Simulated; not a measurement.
**Preparing ThGeO4 (I4_1/amd) as a host crystal**

Aim: the runs on the perfect crystal ThGeO4 (I4_1/amd) that a defect calculation needs first.

Calculated with an electronic-structure code; plane-wave PAW DFT, r2SCAN; relaxation of the host's cell and atoms, in the first sound run; inputs show where later runs differ.

## 1. Set-up

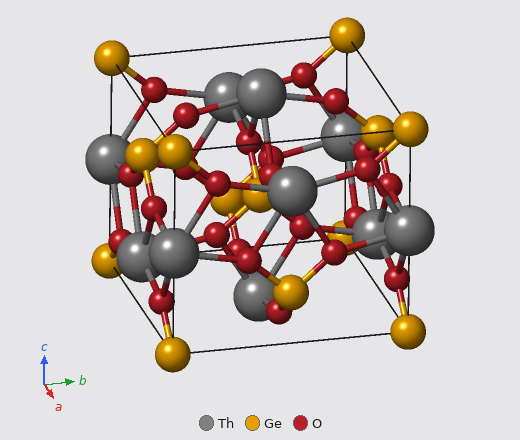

Start, viewed slightly off an axis; thorium grey, germanium orange, oxygen red. This picture shows the conventional cell, with its axes. Some periodic images of atoms are drawn too.

## 2. Host cell relaxation

Cell and atoms are relaxed together, until forces and stress fall under their thresholds.

The input, cell/input.yaml:

```yaml
crystal:
  lattice:
    - [-3.6268838, 3.6268838, 3.2829801]
    - [3.6268838, -3.6268838, 3.2829801]
    - [3.6268838, 3.6268838, -3.2829801]
  atoms:
    - { symbol: Th, position: [0.5, 0.5, 0.0] }
    - { symbol: Th, position: [0.25, 0.75, 0.5] }
    - { symbol: Ge, position: [0.75, 0.25, 0.5] }
    - { symbol: Ge, position: [0.0, 0.0, 0.0] }
    - { symbol: O, position: [0.00501458, 0.82291634, 0.18209824] }
    - { symbol: O, position: [0.57291634, 0.8908181, 0.31790176] }
    - { symbol: O, position: [0.57291634, 0.25501458, 0.68209824] }
    - { symbol: O, position: [0.6408181, 0.82291634, 0.81790176] }
    - { symbol: O, position: [0.17708366, 0.3591819, 0.18209824] }
    - { symbol: O, position: [0.74498542, 0.42708366, 0.31790176] }
    - { symbol: O, position: [0.1091819, 0.42708366, 0.68209824] }
    - { symbol: O, position: [0.17708366, 0.99498542, 0.81790176] }
basis:
  ecutwfc: 500
  xc_grid: 2
hamiltonian:
  xc: r2scan
kpoints:
  mp_grid: { grid: [6, 6, 6] }
scf:
  occupations: { method: fixed }
  max_iter: 100
relax:
  f_tol: 0.005
  max_steps: 60
  cell: {}
output:
  forces: true
  stress: true
checkpoint:
  write: "../cell.run"
  compress: false
  write_wavefunctions: false
  write_every: 100000
```

Launch:

```bash
> dft run input.yaml --threads 4 --pin off --max-ram 7536MiB --backend cpu --events-out ev --progress --plain --runs-dir out
```

Numbers of over 12 decimals in the logs are rounded to 6 here.

The log of the run:

```text
[... repeated set-up lines and file paths are left out, and long positions are rounded to six places ...]
Engine: dft, aarch64-unknown-linux-gnu
Pseudopotentials: kind: paw
Pseudopotential: Th, paw, valence charge 12, recommended cutoff 500 eV (meta_gga), Th.paw
Pseudopotential: Ge, paw, valence charge 14, recommended cutoff 500 eV (meta_gga), Ge.paw
Pseudopotential: O, paw, valence charge 6, recommended cutoff 500 eV (meta_gga), O.paw
Functional definition: r2SCAN
  parameter k0 = 0.174
  parameter k1 = 0.065
  parameter a1 = 4.9479
  exchange = r2scan_x(k0 = k0, k1 = k1, a1 = a1)
  correlation = r2scan_c
Crystal: 12 atoms, lattice volume = 172.741 Å³
Basis set: ecut = 500 eV, 4391 PW (Γ), exchange–correlation on 90×90×90 points (8 copies of the dense FFT grid, shifted against one another)
Bands: 62, of which v1, the nominal top of the filled ones, is band 50 counted from 1 (49 counted from 0)
Symmetry: 16 space group operations
Space group: I41/amd (ITA 141), of the structure as read, at distance tolerance 5.6e-5 Å
k-points: 30 of 216
Non-local potential: Th, projectors of the file, l = 0: 3, l = 1: 2, l = 2: 2, l = 3: 3
Non-local potential: Ge, projectors of the file, l = 0: 2, l = 1: 2, l = 2: 3, l = 3: 1
Non-local potential: O, projectors of the file, l = 0: 2, l = 1: 2, l = 2: 1
PAW form: soft (Blöchl's): semilocal exchange-correlation on the pseudo side does not see the compensation charge
PAW frozen core: Th, regenerated for the run's functional (the file was generated under x = pbe(κ = 0.804, μ = 0.219515), c = pbe(β = 0.066725))
PAW frozen core: Ge, regenerated for the run's functional (the file was generated under x = pbe(κ = 0.804, μ = 0.219515), c = pbe(β = 0.066725))
PAW frozen core: O, regenerated for the run's functional (the file was generated under x = pbe(κ = 0.804, μ = 0.219515), c = pbe(β = 0.066725))
PAW one-centre angular grid: Th, 974 points (default); XC on 160 Gauss nodes
PAW one-centre angular grid: Ge, 590 points (default); XC on 160 Gauss nodes
PAW one-centre angular grid: O, 302 points (default); XC on 160 Gauss nodes
Initial density: superposition of atomic densities (neutral atoms: chi_scale 0, normalization atom), corrected by the library's trained network
Initial wavefunctions: pseudopotential atomic-orbital guess
Functional: x = r2scan, c = r2scan; τ floored in thin density (d = 2e-4 eV/Å³)
SCF iter   1: F=—  HF=-39658.752598 eV  |F-HF|=—  |Δ(HF+E_count)|=         —  Δρ=1.13e-2  dr2=2.61e-1  dr2_τ=6.28e-1  ethr=1.77e-3  ⟨swp⟩=4.9  Hψ=6199  notcnv=0  defer=260
preconditioner: auto → Resta (q_TF=auto, 2.491 Å⁻¹)  ε∞=3.5  [insulator: Δε(μ)=4.738 eV  Ē_g=17.524 eV  n_scr=46 (ndim 8)  ℏωp=27.7 eV  f_vac=0.076  ε∞_Penn≈3.5]
SCF iter   2: F=—  HF=-39658.970582 eV  |F-HF|=—  |Δ(HF+E_count)|=   2.18e-1  Δρ=5.49e-3  dr2=2.89e-2  dr2_τ=6.93e-3  ethr=2.61e-4  ⟨swp⟩=3.5  Hψ=3557  notcnv=0  defer=278
SCF iter   3: F=—  HF=-39658.970189 eV  |F-HF|=—  |Δ(HF+E_count)|=   3.93e-4  Δρ=2.18e-3  dr2=5.00e-3  dr2_τ=4.27e-4  ethr=2.89e-5  ⟨swp⟩=3.7  Hψ=2933  notcnv=0  defer=209
automatic band count: iteration 3 solves 59 bands in place of 62: the levels show a gap, and the empty bands left out lie too high to hold charge; the band table lists the bands solved (type scf.n_extra_bands for more)
SCF iter   4: F=—  HF=-39658.970516 eV  |F-HF|=—  |Δ(HF+E_count)|=   3.27e-4  Δρ=3.65e-4  dr2=1.62e-4  dr2_τ=2.14e-5  ethr=5.00e-6  ⟨swp⟩=3.6  Hψ=3276  notcnv=0  defer=208
SCF iter   5: F=—  HF=-39658.970582 eV  |F-HF|=—  |Δ(HF+E_count)|=   6.58e-5  Δρ=1.26e-4  dr2=2.80e-5  dr2_τ=2.06e-6  ethr=1.62e-7  ⟨swp⟩=2.0  Hψ=3253  notcnv=0  defer=208
SCF iter   6: F=—  HF=-39658.970525 eV  |F-HF|=—  |Δ(HF+E_count)|=   5.72e-5  Δρ=3.73e-5  dr2=3.00e-6  dr2_τ=1.37e-7  ethr=2.80e-8  ⟨swp⟩=2.0  Hψ=3200  notcnv=0  defer=190
SCF iter   7: F=—  HF=-39658.970526 eV  |F-HF|=—  |Δ(HF+E_count)|=   1.26e-6  Δρ=1.56e-5  dr2=4.68e-7  dr2_τ=1.94e-8  ethr=3.00e-9  ⟨swp⟩=2.0  Hψ=3139  notcnv=0  defer=191
SCF iter   8: F=-39658.970526 eV  HF=-39658.970526 eV  |F-HF|=2.23e-8  |Δ(HF+E_count)|=   3.75e-8  Δρ=4.53e-6  dr2=3.76e-8  dr2_τ=1.97e-9  ethr=1.00e-10  ⟨swp⟩=5.0  Hψ=6704  notcnv=0
SCF 1 converged in 8 iterations: F = -39658.970526 eV  dr2 = 3.76e-8
  greatest PAW one-centre occupation: 0.998 electrons in one spin orbital (limit 2), on the Ge atom at site 3 (counted from 0), in its partial waves of l = 2
relax step   1: F+E_penalty+E_count = -39658.97052604 eV  Δ(F+E_penalty+E_count) = +0.000e0 eV  max|allowed force component| = 8.381e-2 eV/Å  Δτ_max = 0.0000 Å  P = -0.248 GPa  Ω = 172.741 Å³  (8 SCF iters, dr2 threshold 1.00e-7 eV, accepted)
[... the SCF cycles and remarks between the steps are left out from here to the last step ...]
relax step   2: F+E_penalty+E_count = -39658.97151473 eV  Δ(F+E_penalty+E_count) = -9.887e-4 eV  max|allowed force component| = 1.915e-2 eV/Å  Δτ_max = 0.0023 Å  P = -0.339 GPa  Ω = 173.005 Å³  energy of the carried Pulay correction = -1.573e-4 eV  (5 SCF iters, dr2 threshold 8.86e-7 eV, accepted)
relax step   3: F+E_penalty+E_count = -39658.97202572 eV  Δ(F+E_penalty+E_count) = -5.110e-4 eV  max|allowed force component| = 6.276e-3 eV/Å  Δτ_max = 0.0004 Å  P = +0.077 GPa  Ω = 172.638 Å³  energy of the carried Pulay correction = +6.149e-5 eV  (5 SCF iters, dr2 threshold 3.60e-7 eV, accepted)
relax step   4: F+E_penalty+E_count = -39658.97203394 eV  Δ(F+E_penalty+E_count) = -8.226e-6 eV  max|allowed force component| = 2.053e-3 eV/Å  Δτ_max = 0.0004 Å  P = -0.000 GPa  Ω = 172.702 Å³  energy of the carried Pulay correction = +2.322e-5 eV  (5 SCF iters, dr2 threshold 5.51e-8 eV, accepted)
Initial wavefunctions: pseudopotential atomic-orbital guess (no wavefunctions were taken with the density)
iter 1 solved again at ethr=1.76e-8 eV; its pass at ethr=3.10e-3 eV (dr2=1.76e-5 eV) is discarded
SCF iter   1: F=—  HF=-39658.972060 eV  |F-HF|=—  |Δ(HF+E_count)|=         —  Δρ=4.64e-5  dr2=7.10e-8  dr2_τ=2.14e-8  ethr=1.76e-8  ⟨swp⟩=4.0  Hψ=12649  notcnv=0  defer=298
SCF iter   2: F=—  HF=-39658.972033 eV  |F-HF|=—  |Δ(HF+E_count)|=   2.72e-5  Δρ=2.34e-5  dr2=1.91e-8  dr2_τ=4.56e-7  ethr=7.10e-11  ⟨swp⟩=2.7  Hψ=3257  notcnv=0  defer=280
SCF iter   3: F=—  HF=-39658.972035 eV  |F-HF|=—  |Δ(HF+E_count)|=   2.43e-6  Δρ=3.32e-7  dr2=1.93e-10  dr2_τ=3.17e-11  ethr=1.91e-11  ⟨swp⟩=2.0  Hψ=2846  notcnv=0  defer=280
SCF iter   4: F=-39658.972035 eV  HF=-39658.972035 eV  |F-HF|=1.02e-10  |Δ(HF+E_count)|=  6.55e-11  Δρ=2.09e-7  dr2=5.39e-11  dr2_τ=1.83e-11  ethr=1.00e-12  ⟨swp⟩=5.0  Hψ=6972  notcnv=0
SCF 5 converged in 4 iterations: F = -39658.972035 eV  dr2 = 5.39e-11
relax step   5: F+E_penalty+E_count = -39658.97203494 eV  Δ(F+E_penalty+E_count) = -9.977e-7 eV  max|allowed force component| = 2.061e-3 eV/Å  Δτ_max = 0.0000 Å  P = -0.000 GPa  Ω = 172.702 Å³  stress off target by 9.94e-3 GPa  SCF on the basis re-selected at this cell (its energy is not comparable with the rows above)  (4 SCF iters)
basis re-selected at this cell: Δ(F+E_penalty+E_count) = -9.977e-7 eV, ΔP = +0.000 GPa vs the last step (what re-selecting the basis moved, of the pressure what is left beyond the Pulay correction that the steps carried, after the strain that the cell walked [...]
SCF converged after 4 iterations
Free energy (F): -39658.972035 eV
Harris-Foulkes:  -39658.972035 eV  (|F-HF|=1.02e-10)
Internal energy: -39658.972035 eV  (E = F + TS)
E sigma→0 (E₀):  -39658.972035 eV
Fermi energy:    7.320050 eV
--- Per-component energies (eV) ---
  E_band       = -460.354518
  E_kinetic    = 2091.297029
  E_local      = -9229.894393  (includes V_loc(G=0)·N_el)
  E_nonlocal   = 1544.190897
  E_hartree    = 3740.278673
  E_xc         = -1474.396605
  E_vxc        = -1377.009086  (∫ρ·V_xc dr)
  E_paw        = -29509.966643  (= ΣΔE_a)
  E_vpaw       = -1052.007902  (= ΣTr[D̂ρ^β])
  E_aug_tail   = 0.008118  (compensation charges beyond the density's cutoff)
  E_vtau       = 82.503373  (kinetic-family band-sum trace: ∫τ·v_τ [+ j·A + Jᵃ·Aᵃ] dr)
  E_ewald      = -6818.357650
  E_core_change = -2.131460  (= ΣΔE_core)
  E_smearing   = -0.000000  (= −TS)
  E_closure    = 0.000000  (closes the sum)
  Σ components = -39658.972035   (vs F -39658.972035, Δ=0.00e0)
--- Forces (eV/Å), atoms counted from 1 ---
  atom   1  Th     0.00000000     0.00000000     0.00000000
  atom   2  Th     0.00000000     0.00000000     0.00000000
  atom   3  Ge    -0.00000000     0.00000000     0.00000000
  atom   4  Ge    -0.00000000    -0.00000000     0.00000000
  atom   5  O     -0.00000000     0.00206071     0.00114221
  atom   6  O     -0.00206071     0.00000000     0.00114221
  atom   7  O      0.00206071    -0.00000000     0.00114221
  atom   8  O      0.00000000    -0.00206071     0.00114221
  atom   9  O      0.00206071     0.00000000    -0.00114221
  atom  10  O      0.00000000    -0.00206071    -0.00114221
  atom  11  O      0.00000000     0.00206071    -0.00114221
  atom  12  O     -0.00206071     0.00000000    -0.00114221
  max |Σ_I F_I| component: 2.60e-18 eV/Å
--- Stress (GPa, compression-positive) ---
        0.004489       0.000000       0.000000
        0.000000       0.004489       0.000000
        0.000000       0.000000      -0.009935
  P = ⅓ Tr σ = -0.0003 GPa (-0.003 kbar)
--- Relaxed structure (4 steps of the walk, 4 accepted, 1 SCFs on fresh bases) ---
  F+E_penalty+E_count = -39658.97203494 eV   max|allowed force component| = 2.061e-3 eV/Å   (the final SCF, on the basis selected at the relaxed cell)
  cell:  # Å, volume = 172.7021 Å³
    - [-3.629316, 3.629316, 3.277843]
    - [3.629316, -3.629316, 3.277843]
    - [3.629316, 3.629316, -3.277843]
  atoms:
    - { symbol: Th, position: [0.500000, 0.500000, 0] }
    - { symbol: Th, position: [0.250000, 0.75, 0.5] }
    - { symbol: Ge, position: [0.75, 0.250000, 0.5] }
    - { symbol: Ge, position: [0, 0, 0] }
    - { symbol: O, position: [0.004800, 0.823042, 0.181758] }
    - { symbol: O, position: [0.573042, 0.891284, 0.318242] }
    - { symbol: O, position: [0.573042, 0.254800, 0.681758] }
    - { symbol: O, position: [0.641284, 0.823042, 0.818242] }
    - { symbol: O, position: [0.176958, 0.358716, 0.181758] }
    - { symbol: O, position: [0.745200, 0.426958, 0.318242] }
    - { symbol: O, position: [0.108716, 0.426958, 0.681758] }
    - { symbol: O, position: [0.176958, 0.995200, 0.818242] }
```

Wall time 41 s (4 threads of Arm Neoverse V1, shared host); peak memory 0.95 GiB.

The steps of the relaxation:

```
step  energy less that of the first step (eV)  largest force component (eV/Å)  pressure (GPa)  volume (Å³)
   1                                   0.0000                          0.0838           -0.25       172.74
   2                                  -0.0010                          0.0191           -0.34       173.01
   3                                  -0.0015                          0.0063            0.08       172.64
   4                                  -0.0015                          0.0021            0.00       172.70
  5*                                  -0.0015                          0.0021            0.00       172.70
```

Relaxation steps marked * repeat the geometry before them on a plane-wave basis chosen anew for their cell, so energy and pressure can jump there.

The run keeps the 16 symmetry operations that it works with, so distortions that break them were not tested.

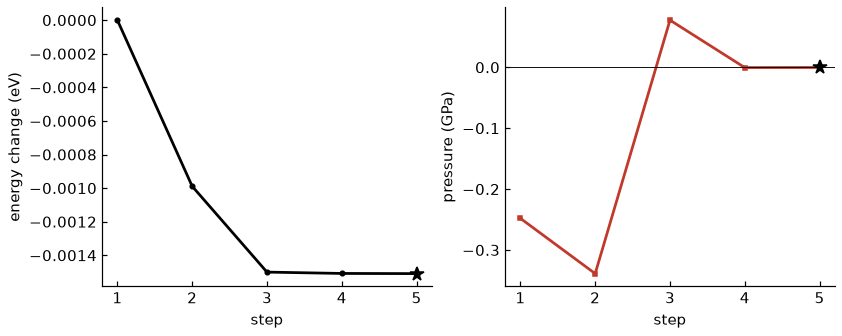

Energy and pressure along the relaxation. Stars mark steps on a basis chosen anew.

```csv
"conventional cell, symmetrised",before,after,change
a (Å),7.254,7.259,+0.1 %
b (Å),7.254,7.259,+0.1 %
c (Å),6.566,6.556,-0.2 %
volume (Å³/atom),14.40,14.39,-0.0 %
```

Numbers from this step:

```yaml
pressure: -3.19e-4 GPa
```

The cell shrank by 0.0 % in volume.

## 3. Primitive cell on a dense mesh

A dense mesh gives the host's converged energy, against which the supercell's sampling is tested.

This step: plane-wave PAW DFT, r2SCAN; single point of the host's primitive cell on a dense mesh.

The input, dense/input.yaml:

```yaml
crystal:
  lattice:
    - [-3.6293158065, 3.6293158065, 3.2778427699]
    - [3.6293158065, -3.6293158065, 3.2778427699]
    - [3.6293158065, 3.6293158065, -3.2778427699]
  atoms:
    - { symbol: Th, position: [0.5, 0.5, 0.0] }
    - { symbol: Th, position: [0.25, 0.75, 0.5] }
    - { symbol: Ge, position: [0.75, 0.25, 0.5] }
    - { symbol: Ge, position: [0.0, 0.0, 0.0] }
    - { symbol: O, position: [0.004800327, 0.8230423986, 0.1817579284] }
    - { symbol: O, position: [0.5730423986, 0.8912844702, 0.3182420716] }
    - { symbol: O, position: [0.5730423986, 0.254800327, 0.6817579284] }
    - { symbol: O, position: [0.6412844702, 0.8230423986, 0.8182420716] }
    - { symbol: O, position: [0.1769576014, 0.3587155298, 0.1817579284] }
    - { symbol: O, position: [0.745199673, 0.4269576014, 0.3182420716] }
    - { symbol: O, position: [0.1087155298, 0.4269576014, 0.6817579284] }
    - { symbol: O, position: [0.1769576014, 0.995199673, 0.8182420716] }
basis:
  ecutwfc: 500
  xc_grid: 2
hamiltonian:
  xc: r2scan
kpoints:
  mp_grid: { grid: [6, 6, 6] }
scf:
  occupations: { method: fermi_dirac, width: 0.01 }
  max_iter: 80
```

The log of the run:

```text
[...]
Crystal: 12 atoms, lattice volume = 172.702 Å³
Basis set: ecut = 500 eV, 4391 PW (Γ), exchange–correlation on 90×90×90 points (8 copies of the dense FFT grid, shifted against one another)
Bands: 62, of which v1, the nominal top of the filled ones, is band 50 counted from 1 (49 counted from 0)
Symmetry: 16 space group operations
[...]
k-points: 30 of 216
[...]
SCF iter   1: F=—  HF=-39658.753848 eV  |F-HF|=—  |Δ(HF+E_count)|=         —  Δρ=1.13e-2  dr2=2.61e-1  dr2_τ=6.31e-1  ethr=1.77e-3  ⟨swp⟩=6.3  Hψ=7284  notcnv=0  defer=9
[...]
SCF iter   8: F=-39658.972035 eV  HF=-39658.972035 eV  |F-HF|=2.25e-8  |Δ(HF+E_count)|=   4.34e-8  Δρ=4.56e-6  dr2=3.80e-8  dr2_τ=1.90e-9  ethr=1.73e-10  ⟨swp⟩=3.0  Hψ=4017  notcnv=0
SCF 1 converged in 8 iterations: F = -39658.972035 eV  dr2 = 3.80e-8
[...]
SCF converged after 8 iterations
Free energy (F): -39658.972035 eV
[...]
Internal energy: -39658.972035 eV  (E = F + TS)
E sigma→0 (E₀):  -39658.972035 eV
Fermi energy:    9.679506 eV
[...]
```

Wall time 8.8 s (4 threads); peak memory 0.91 GiB; 35 s of CPU time.

## 4. Self-consistent run

This step: plane-wave PAW DFT, r2SCAN; single point of the defect-free supercell, a test of its k-points.

System of this step: ThGeO4 (I4_1/amd). The cell holds 48 atoms: 8 Th, 8 Ge and 32 O. Its edges and angles: a = 9.781 Å, b = 9.781 Å, c = 10.265 Å, α = 58.3°, β = 58.3°, γ = 63.3°.

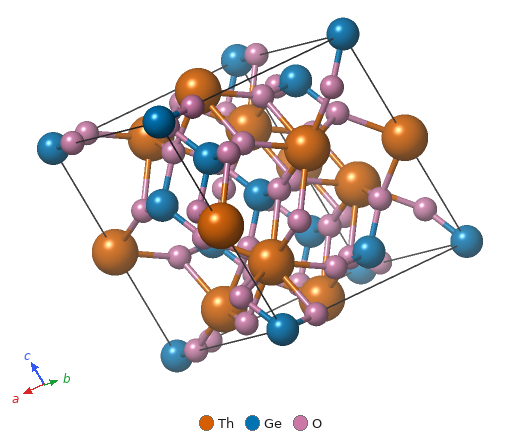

The cell of this step (thorium orange, germanium blue, oxygen pink). Some periodic images of atoms are drawn too.

The input, pristine.sampling/input.yaml:

```yaml
crystal:
  lattice:
    - [0.0, 7.2586316129, 6.5556855398]
    - [7.2586316129, 0.0, 6.5556855398]
    - [7.2586316129, 7.2586316129, 0.0]
  atoms:
    - { symbol: Th, position: [0.0, 0.0, 0.5] }
    - { symbol: Th, position: [0.25, 0.25, 0.75] }
    - { symbol: Th, position: [0.5, 0.5, 0.0] }
    - { symbol: Th, position: [0.75, 0.75, 0.25] }
    - { symbol: Th, position: [0.125, 0.625, 0.375] }
    - { symbol: Th, position: [0.375, 0.875, 0.625] }
    - { symbol: Th, position: [0.625, 0.125, 0.875] }
    - { symbol: Th, position: [0.875, 0.375, 0.125] }
    - { symbol: Ge, position: [0.125, 0.625, 0.875] }
    - { symbol: Ge, position: [0.375, 0.875, 0.125] }
    - { symbol: Ge, position: [0.625, 0.125, 0.375] }
    - { symbol: Ge, position: [0.875, 0.375, 0.625] }
    - { symbol: Ge, position: [0.0, 0.0, 0.0] }
    - { symbol: Ge, position: [0.25, 0.25, 0.25] }
    - { symbol: Ge, position: [0.5, 0.5, 0.5] }
    - { symbol: Ge, position: [0.75, 0.75, 0.75] }
    - { symbol: O, position: [0.0024001635, 0.8206422351, 0.1793577649] }
    - { symbol: O, position: [0.2524001635, 0.0706422351, 0.4293577649] }
    - { symbol: O, position: [0.5024001635, 0.3206422351, 0.6793577649] }
    - { symbol: O, position: [0.7524001635, 0.5706422351, 0.9293577649] }
    - { symbol: O, position: [0.1274001635, 0.4456422351, 0.8725998365] }
    - { symbol: O, position: [0.3774001635, 0.6956422351, 0.1225998365] }
    - { symbol: O, position: [0.6274001635, 0.9456422351, 0.3725998365] }
    - { symbol: O, position: [0.8774001635, 0.1956422351, 0.6225998365] }
    - { symbol: O, position: [0.1956422351, 0.8774001635, 0.3043577649] }
    - { symbol: O, position: [0.4456422351, 0.1274001635, 0.5543577649] }
    - { symbol: O, position: [0.6956422351, 0.3774001635, 0.8043577649] }
    - { symbol: O, position: [0.9456422351, 0.6274001635, 0.0543577649] }
    - { symbol: O, position: [0.0706422351, 0.2524001635, 0.2475998365] }
    - { symbol: O, position: [0.3206422351, 0.5024001635, 0.4975998365] }
    - { symbol: O, position: [0.5706422351, 0.7524001635, 0.7475998365] }
    - { symbol: O, position: [0.8206422351, 0.0024001635, 0.9975998365] }
    - { symbol: O, position: [0.2475998365, 0.4293577649, 0.2524001635] }
    - { symbol: O, position: [0.4975998365, 0.6793577649, 0.5024001635] }
    - { symbol: O, position: [0.7475998365, 0.9293577649, 0.7524001635] }
    - { symbol: O, position: [0.9975998365, 0.1793577649, 0.0024001635] }
    - { symbol: O, position: [0.1225998365, 0.8043577649, 0.6956422351] }
    - { symbol: O, position: [0.3725998365, 0.0543577649, 0.9456422351] }
    - { symbol: O, position: [0.6225998365, 0.3043577649, 0.1956422351] }
    - { symbol: O, position: [0.8725998365, 0.5543577649, 0.4456422351] }
    - { symbol: O, position: [0.0543577649, 0.3725998365, 0.6274001635] }
    - { symbol: O, position: [0.3043577649, 0.6225998365, 0.8774001635] }
    - { symbol: O, position: [0.5543577649, 0.8725998365, 0.1274001635] }
    - { symbol: O, position: [0.8043577649, 0.1225998365, 0.3774001635] }
    - { symbol: O, position: [0.1793577649, 0.9975998365, 0.8206422351] }
    - { symbol: O, position: [0.4293577649, 0.2475998365, 0.0706422351] }
    - { symbol: O, position: [0.6793577649, 0.4975998365, 0.3206422351] }
    - { symbol: O, position: [0.9293577649, 0.7475998365, 0.5706422351] }
basis:
  ecutwfc: 500
  xc_grid: 2
hamiltonian:
  xc: r2scan
kpoints:
  mp_grid: { grid: [1, 1, 1] }
scf:
  occupations: { method: fermi_dirac, width: 0.01 }
  max_iter: 80
```

The log of the run:

```text
[...]
Crystal: 48 atoms, lattice volume = 690.808 Å³
Basis set: ecut = 500 eV, 17567 PW (Γ), exchange–correlation on 144×144×150 points (8 copies of the dense FFT grid, shifted against one another)
Bands: 248, of which v1, the nominal top of the filled ones, is band 200 counted from 1 (199 counted from 0)
Symmetry: 64 space group operations
[...]
k-points: 1
[...]
SCF iter   1: F=—  HF=-158634.906754 eV  |F-HF|=—  |Δ(HF+E_count)|=         —  Δρ=1.14e-2  dr2=1.05e0  dr2_τ=2.53e0  ethr=1.77e-3  ⟨swp⟩=7.0  Hψ=920  notcnv=0  defer=10
[...]
SCF iter   8: F=-158635.791057 eV  HF=-158635.791057 eV  |F-HF|=1.44e-7  |Δ(HF+E_count)|=   3.97e-7  Δρ=5.77e-6  dr2=2.49e-7  dr2_τ=1.18e-8  ethr=1.73e-10  ⟨swp⟩=3.0  Hψ=522  notcnv=0
SCF 1 converged in 8 iterations: F = -158635.791057 eV  dr2 = 2.49e-7
[...]
SCF converged after 8 iterations
Free energy (F): -158635.791057 eV
[...]
Internal energy: -158635.791057 eV  (E = F + TS)
E sigma→0 (E₀):  -158635.791057 eV
Fermi energy:    9.676211 eV
[...]
```

The job ended after 7.5 s (4 threads; peak memory 1.2 GiB; 28 s of CPU time).

This step gave:

```yaml
energy_over_dense_mesh: 0.002023 eV/atom
```

(Continued in part 2 of 3.)

[Logs are printed without paths, hosts, clocks, repeated set-up lines and the standing remarks that a program may print on its own settings, such as how far it seeks lower states.]

[Hosts, paths, dates, database ids (printed as entryN), source tags and the programs' standing remarks are cut or masked in the printed files.]

[Runs of the host that timed out are not shown.]

[For some hosts the program warned that the k-mesh of the response run may be too coarse for force constants and the static dielectric constant; such warnings are not always shown.]
